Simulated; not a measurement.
# Energy along a hop: V_F in CsBrF₆

An F vacancy in CsBrF₆ (R3̄), in a supercell of 64 atoms. A path for an F atom between two relaxed sites was found by the nudged elastic band method with three images, the highest of which climbs to the saddle (LDA). Points are images; the line only guides the eye.

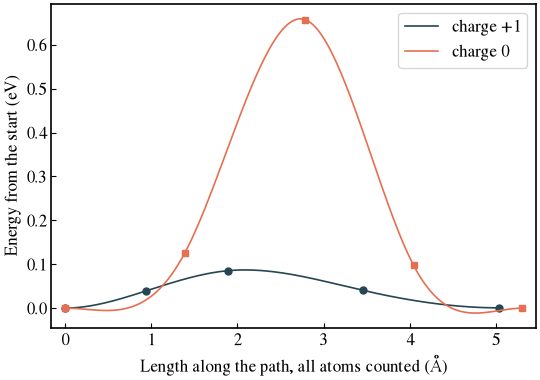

The hop is easiest in charge state +1 and hardest in 0. The barrier in charge state +1 is 0.09 eV, the same both ways to within 0.01 eV. At the highest image the moving F atom is 1.97 Å from its nearest neighbour, a Br atom, against 1.87 Å at the start. The barrier in charge state 0 is 0.66 eV, the same both ways to within 0.01 eV. With an assumed attempt frequency of 10¹³ per second, that means about 1.4 × 10¹² hops per second at 500 K in charge state +1. Charged cells stand in a uniform background. Whether CsBrF₆ takes this structure at room conditions isn't tested here.

Unless a measurement is named, the values are calculated.

Wall times of the underlying runs (nudged elastic band, Cs8Br8F47, 63 atoms, k-mesh 1×1×1, cutoff 420 eV), all on 4 threads of Intel Xeon Platinum 8488C (Sapphire Rapids), shared host:

| level | charge | wall time |
| --- | --- | --- |
| LDA | +1 | 2.7 min |
| LDA, spin-polarised | 0 | 7.7 min |
